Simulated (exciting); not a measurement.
# Mg K-edge absorption of Mg3ZnO4, all-electron BSE, part 2 of 2

Wanted: the near-edge spectrum and the bound core excitons at the Mg K edge of Mg3ZnO4.

exciting sodium; X-ray absorption, core-level Bethe-Salpeter equation, exchange and statically screened direct term, Tamm-Dancoff, all-electron LAPW+lo LDA.

So far. Step 6 (Exchange alone): Maxima (height): 9.1 eV (0.50) and 13.3 eV (1.52). The spectrum is that of the independent-particle run within 1 %. Step 7 (Direct term alone): Maxima (height): 3.3 eV (0.92), 5.5 eV (0.74), 7.2 eV (0.92) and 10.2 eV (1.00). The spectrum is that of the singlet run within 1 %.

### Step 9. Local-field cutoff

Changed against the first singlet run: cutoff of the kernels (bohr⁻¹) from 3 to 1.5.

Contents of input.xml:

```
<input>
  <title>Mg3ZnO4</title>
  <structure speciespath="." autormt="false" epslat="1.0e-5">
    <crystal>
      <basevect>8.0881747381 0.0000000000 0.0000000000</basevect>
      <basevect>0.0000000000 8.0881747381 0.0000000000</basevect>
      <basevect>0.0000000000 0.0000000000 8.0881747381</basevect>
    </crystal>
    <species speciesfile="Zn.xml" rmt="2.240">
      <atom coord="0.0000000000 0.0000000000 0.0000000000"/>
    </species>
    <species speciesfile="Mg.xml" rmt="2.240">
      <atom coord="0.5000000000 0.5000000000 0.0000000000"/>
      <atom coord="0.5000000000 0.0000000000 0.5000000000"/>
      <atom coord="0.0000000000 0.5000000000 0.5000000000"/>
    </species>
    <species speciesfile="O.xml" rmt="1.683">
      <atom coord="0.0000000000 0.5000000000 0.0000000000"/>
      <atom coord="0.0000000000 0.0000000000 0.5000000000"/>
      <atom coord="0.5000000000 0.5000000000 0.5000000000"/>
      <atom coord="0.5000000000 0.0000000000 0.0000000000"/>
    </species>
  </structure>
  <groundstate do="skip" xctype="LDA_PW" ngridk="3 3 3" rgkmax="6.5" gmaxvr="14" nempty="8" swidth="0.001" maxscl="100" epsengy="1e-5"/>
  <xs xstype="BSE" ngridk="4 4 4" ngridq="4 4 4" vkloff="0.097 0.273 0.493" rgkmax="6.5" nempty="32" gqmax="1.5" lmaxapwwf="5" lmaxemat="2" broad="0.01654" tevout="true">
    <energywindow intv="45.444 47.060" points="440"/>
    <screening screentype="full" nempty="55"/>
    <BSE xas="true" xasspecies="2" xasatom="1" xasedge="K" bsetype="singlet" nstlxas="1 28"/>
    <qpointset>
      <qpoint>0 0 0</qpoint>
    </qpointset>
    <plan>
      <doonly task="xsgeneigvec"/>
      <doonly task="screen"/>
      <doonly task="scrcoulint"/>
      <doonly task="exccoulint"/>
    </plan>
  </xs>
</input>
```

Contents of input.xml for the last start (plan only):

```
  <plan>
    <doonly task="bse"/>
  </plan>
```

Command:

```console
$ OMP_NUM_THREADS=1 mpirun -n 4 exciting
$ OMP_NUM_THREADS=4 exciting
```

Numbers of over 12 decimals in the logs are rounded to 6 here.

What it wrote:

```text
| EXCITING SODIUM started for task xsgeneigvec ( 301)                          =
One-shot GS runs for BSE calculations
One-shot GS runs for k+qmt/2 grids
Info(xsgeneigvec): Generating eigenvectors for Q-point      1
Info(xsgeneigvec): Generation of eigenvectors finished
| EXCITING SODIUM started for task screen ( 430)                               =
Info(screenlauncher): Calculating screening for unshifted q-grid.
Info(screenlauncher): Number of q points:      10
Info(screenlauncher): lowest (partially)  unoccupied state:     37
[...]
Info(setup_bse_block): Setting up RR part of hamiltonian
Info(setup_bse_block): Singlet spin state
Info(bse): Diagonalizing RR Hamiltonian (TDA)
Info(bse): Invoking Lapack routine ZHEEVR
      3584 eigen solutions found in the interval:
         i1=       1 i2=    3584
Info(bse): Writing excition energies and oscillator strengths to text file.
Info(makespectrum_dist): Making spectrum using formula for coupling with time reversed AR basis.
Info(makespectrum_dist): Using formalism for vanishing momentum transfer.
Info(writederived): Writing quantities derived from the macroscopic dielectric function.
Info(bselauncher): Spectrum finished for iqmt=  1
Info(bselauncher): All done for BSE type singlet
```

Wall time 17 min (4 MPI ranks of Intel Xeon at 2.50GHz (Skylake/Cascade Lake), shared host).

Wall time by task: xsgeneigvec 32 s, screen 5.3 min, scrcoulint 7.7 min, exccoulint 1.8 min, bse 79 s.

These settings are cheaper. The spectrum differs from the singlet run by 7 % r.m.s. The highest maximum lies at 3.2 eV (1.00), against 10.3 eV (1.00). The kernels miss the short-range part of the Coulomb interaction, its components above their cutoff.

| E (eV) | first run | this run |
| --- | --- | --- |
| -2.0 | 0.02 | 0.02 |
| -1.0 | 0.03 | 0.03 |
| 0.0 | 0.05 | 0.06 |
| 1.0 | 0.12 | 0.12 |
| 2.0 | 0.32 | 0.35 |
| 3.0 | 0.83 | 0.93 |
| 4.0 | 0.66 | 0.69 |
| 5.0 | 0.68 | 0.72 |
| 6.0 | 0.71 | 0.71 |
| 7.0 | 0.88 | 0.86 |
| 8.0 | 0.72 | 0.65 |
| 9.0 | 0.75 | 0.68 |
| 10.0 | 0.98 | 0.92 |
| 11.0 | 0.83 | 0.81 |
| 12.0 | 0.36 | 0.36 |
| 13.0 | 0.23 | 0.23 |
| 14.0 | 0.17 | 0.17 |
| 15.0 | 0.17 | 0.18 |
| 16.0 | 0.15 | 0.15 |
| 17.0 | 0.18 | 0.18 |

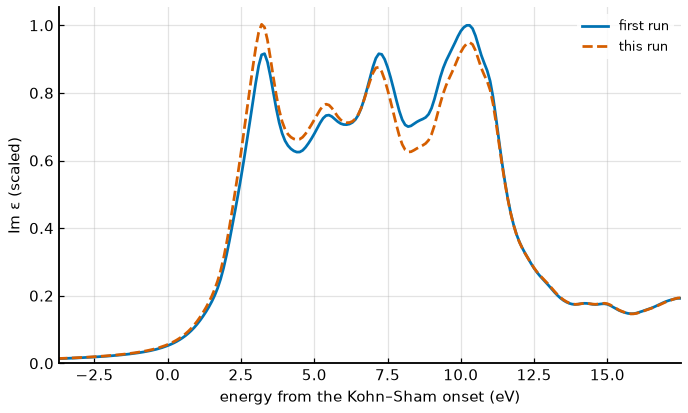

This run beside the first singlet run.

### Step 10. Coarser mesh

Changed against the first singlet run: k mesh from 4×4×4 to 2×2×2.

input.xml, as its differences from that of step 9:

```diff
@@ -24,3 +24,3 @@
   <groundstate do="skip" xctype="LDA_PW" ngridk="3 3 3" rgkmax="6.5" gmaxvr="14" nempty="8" swidth="0.001" maxscl="100" epsengy="1e-5"/>
-  <xs xstype="BSE" ngridk="4 4 4" ngridq="4 4 4" vkloff="0.097 0.273 0.493" rgkmax="6.5" nempty="32" gqmax="1.5" lmaxapwwf="5" lmaxemat="2" broad="0.01654" tevout="true">
+  <xs xstype="BSE" ngridk="2 2 2" ngridq="2 2 2" vkloff="0.097 0.273 0.493" rgkmax="6.5" nempty="32" gqmax="3" lmaxapwwf="5" lmaxemat="2" broad="0.01654" tevout="true">
     <energywindow intv="45.444 47.060" points="440"/>
@@ -33,2 +33,5 @@
       <doonly task="xsgeneigvec"/>
+      <doonly task="writepmatxs"/>
+      <doonly task="scrgeneigvec"/>
+      <doonly task="scrwritepmat"/>
       <doonly task="screen"/>
```

Contents of input.xml for the last start (plan only):

```
  <plan>
    <doonly task="bse"/>
  </plan>
```

What it wrote:

```text
| EXCITING SODIUM started for task xsgeneigvec ( 301)                          =
One-shot GS runs for BSE calculations
One-shot GS runs for k+qmt/2 grids
Info(xsgeneigvec): Generating eigenvectors for Q-point      1
Info(xsgeneigvec): Generation of eigenvectors finished
| EXCITING SODIUM started for task writepmatxs ( 320)                          =
Info(writepmatxs): Momentum matrix elements finished
| EXCITING SODIUM started for task scrgeneigvec ( 401)                         =
One-shot GS runs for BSE calculations
One-shot GS runs for k+qmt/2 grids
[...]
Info(setup_bse_block): Setting up RR part of hamiltonian
Info(setup_bse_block): Singlet spin state
Info(bse): Diagonalizing RR Hamiltonian (TDA)
Info(bse): Invoking Lapack routine ZHEEVR
       448 eigen solutions found in the interval:
         i1=       1 i2=     448
Info(bse): Writing excition energies and oscillator strengths to text file.
Info(makespectrum_dist): Making spectrum using formula for coupling with time reversed AR basis.
Info(makespectrum_dist): Using formalism for vanishing momentum transfer.
Info(writederived): Writing quantities derived from the macroscopic dielectric function.
Info(bselauncher): Spectrum finished for iqmt=  1
Info(bselauncher): All done for BSE type singlet
```

The job ended after 4.6 min (4 MPI ranks).

These settings are cheaper. The spectrum differs from the singlet run by 12 % r.m.s. The highest maximum lies at 7.4 eV (0.96), against 10.3 eV (1.00). The first bright state moves from 2.23 to 1.59 eV. The lowest bare transition of this run lies at 1.69 eV, against 0.55. A coarse mesh samples few band energies, and it inflates the long-range part of the attraction.

| E (eV) | first run | this run |
| --- | --- | --- |
| -2.0 | 0.02 | 0.02 |
| -1.0 | 0.03 | 0.03 |
| 0.0 | 0.05 | 0.05 |
| 1.0 | 0.12 | 0.10 |
| 2.0 | 0.32 | 0.30 |
| 3.0 | 0.83 | 0.81 |
| 4.0 | 0.66 | 0.67 |
| 5.0 | 0.68 | 0.66 |
| 6.0 | 0.71 | 0.62 |
| 7.0 | 0.88 | 0.87 |
| 8.0 | 0.72 | 0.77 |
| 9.0 | 0.75 | 0.92 |
| 10.0 | 0.98 | 0.82 |
| 11.0 | 0.83 | 0.87 |
| 12.0 | 0.36 | 0.40 |
| 13.0 | 0.23 | 0.26 |
| 14.0 | 0.17 | 0.27 |
| 15.0 | 0.17 | 0.13 |
| 16.0 | 0.15 | 0.14 |
| 17.0 | 0.18 | 0.16 |

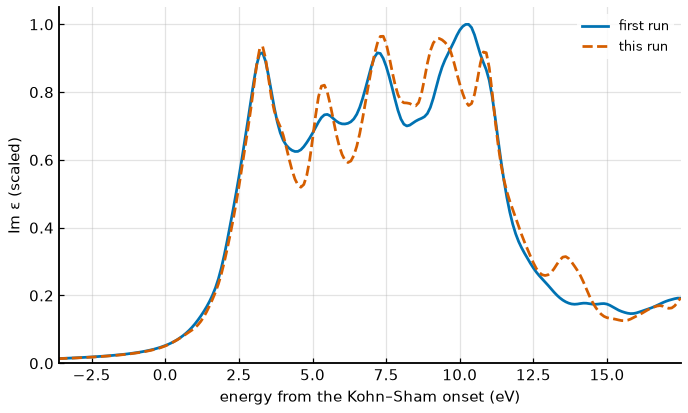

This run beside the first singlet run.

### Step 11. The levels of theory side by side

| level | curve passes 0.15 (eV) | highest maximum (eV) | its height |
| --- | --- | --- | --- |
| IP | 4.5 | 13.3 | 1.52 |
| RPA | 4.5 | 13.3 | 1.52 |
| direct only | 1.3 | 10.2 | 1.00 |
| singlet | 1.3 | 10.3 | 1.00 |

| E (eV) | IP | RPA | direct only | singlet |
| --- | --- | --- | --- | --- |
| -2.0 | 0.01 | 0.01 | 0.02 | 0.02 |
| -1.0 | 0.01 | 0.01 | 0.03 | 0.03 |
| 0.0 | 0.01 | 0.01 | 0.05 | 0.05 |
| 1.0 | 0.02 | 0.02 | 0.12 | 0.12 |
| 2.0 | 0.03 | 0.03 | 0.32 | 0.32 |
| 3.0 | 0.05 | 0.05 | 0.84 | 0.83 |
| 4.0 | 0.11 | 0.11 | 0.66 | 0.66 |
| 5.0 | 0.21 | 0.21 | 0.68 | 0.68 |
| 6.0 | 0.22 | 0.22 | 0.71 | 0.71 |
| 7.0 | 0.25 | 0.25 | 0.88 | 0.88 |
| 8.0 | 0.27 | 0.27 | 0.72 | 0.72 |
| 9.0 | 0.50 | 0.50 | 0.75 | 0.75 |
| 10.0 | 0.41 | 0.41 | 0.98 | 0.98 |
| 11.0 | 0.45 | 0.45 | 0.83 | 0.83 |
| 12.0 | 0.72 | 0.72 | 0.36 | 0.36 |
| 13.0 | 1.48 | 1.47 | 0.23 | 0.23 |
| 14.0 | 1.14 | 1.15 | 0.17 | 0.17 |
| 15.0 | 0.69 | 0.70 | 0.17 | 0.17 |
| 16.0 | 0.52 | 0.52 | 0.15 | 0.15 |
| 17.0 | 0.35 | 0.35 | 0.18 | 0.18 |

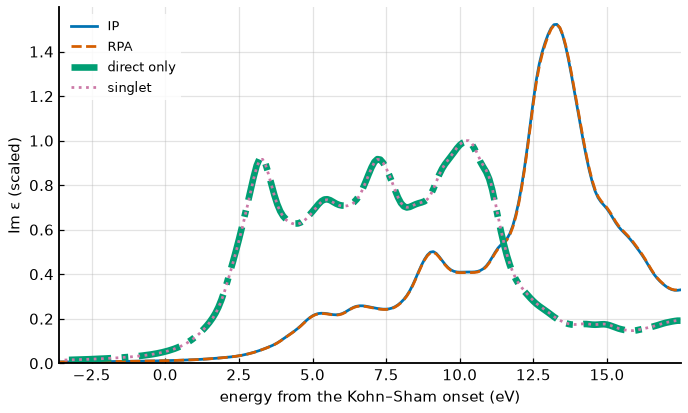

The spectrum at each level.

### Step 12. Outcome

- absorber and edge: Mg K, atom 2
- surroundings: 6 O at 2.14 Å (octahedral, site symmetry 4/mmm)
- first bright state: 2.23 eV from the Kohn–Sham onset, on this mesh
- highest maximum: 10.3 eV
- cost of the BSE run: 48 min on 4 MPI ranks of Intel Xeon at 2.50GHz (Skylake/Cascade Lake), shared host; the last task ran on as many threads

Is a core exciton bound? No bright one: the first bright state (over 5 % of the brightest) lies at 2.23 eV from the Kohn–Sham onset and at 1.68 eV from the lowest bare transition of its own mesh; weaker or dark states reach down to -0.16 eV. Changing the half width (eV) from 0.45 to 1.35 alters the spectrum by 21 % r.m.s. Exchange alone changes the independent-particle spectrum by 0.7 % r.m.s. Leaving exchange out of the full kernel changes the spectrum by 0.5 % r.m.s. A mesh of 64 points doesn't converge binding energies, and fine structure above the first lines is partly noise of the mesh. The kernel cutoff is low for a compact core orbital, so the effect of exchange is a lower bound. The zero comes from the unshifted 3×3×3 ground-state mesh; it is exact only where the band minimum lies on that mesh. The Kohn–Sham onset, 1249 eV, is no photon energy (tabulated edge of the element: 1303 eV): the scale needs a rigid shift. Bands and screening come from semilocal DFT, whose small gap overscreens. Vibrations and energy-dependent lifetimes are left out. The structure is a Materials Project entry, computed there, and may be a hypothetical form.

[Banner, clock and machine lines of the logs are left out without a mark of their own.]

[Logs are printed without paths, hosts, clocks, repeated set-up lines and the standing remarks that a program may print on its own settings, such as how far it seeks lower states.]

[Hosts, paths, dates, database ids (printed as entryN), source tags and the programs' standing remarks are cut or masked in the printed files.]
